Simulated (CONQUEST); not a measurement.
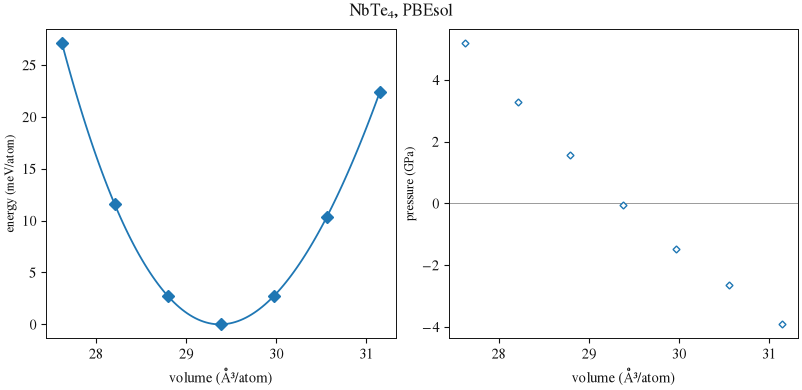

Plotted: energy and pressure against volume for NbTe₄, space group P4cc (No. 103).

Structure:
```
CELL_PARAMETERS angstrom
6.55100 0.00000 0.00000
0.00000 6.55100 0.00000
0.00000 0.00000 6.84700
ATOMIC_POSITIONS crystal
Te 0.85600 0.67220 0.50000
Te 0.67220 0.14400 0.50000
Te 0.14400 0.32780 0.50000
Te 0.32780 0.85600 0.50000
Te 0.85600 0.32780 0.00000
Te 0.67220 0.85600 0.00000
Te 0.14400 0.67220 0.00000
Te 0.32780 0.14400 0.00000
Nb 0.00000 0.00000 0.26500
Nb 0.00000 0.00000 0.76500
```

Computed with CONQUEST 1.3: DFT in numerical atomic orbitals with pseudopotentials, no spin polarisation; energies at scaled volumes of the given cell, shape and fractions fixed, counted from the fit's minimum, third-order Birch-Murnaghan fit. Level: PBEsol.

```
         setting                            value
          k mesh                            4×4×4
     occupations                      Fermi–Dirac
  smearing width                          0.05 eV
      potentials             PseudoDojo NC PBEsol
program settings  basis DZP, grid points 64,64,64
```

Question: How stiff is the solid, and where is its volume at rest?

Answer: A third-order Birch–Murnaghan fit gives V0 = 29.38 Å³/atom, B0 = 74.4 GPa and B′ = 4.4.

Question: How does the pressure vary with volume?

Answer: It falls from 5.20 GPa at volume 27.62 Å³/atom to −3.92 GPa at 31.15 Å³/atom, and changes sign near 29.36 Å³/atom.

Limits of the calculation: shape and atomic fractions are frozen while scaling, which makes layered, chain and framework solids too stiff.

Timing: the PBEsol equation of state behind this took 16 min of wall time on one thread of Intel Xeon Platinum 8488C (Sapphire Rapids). The host was shared with other jobs, which can slow a run.
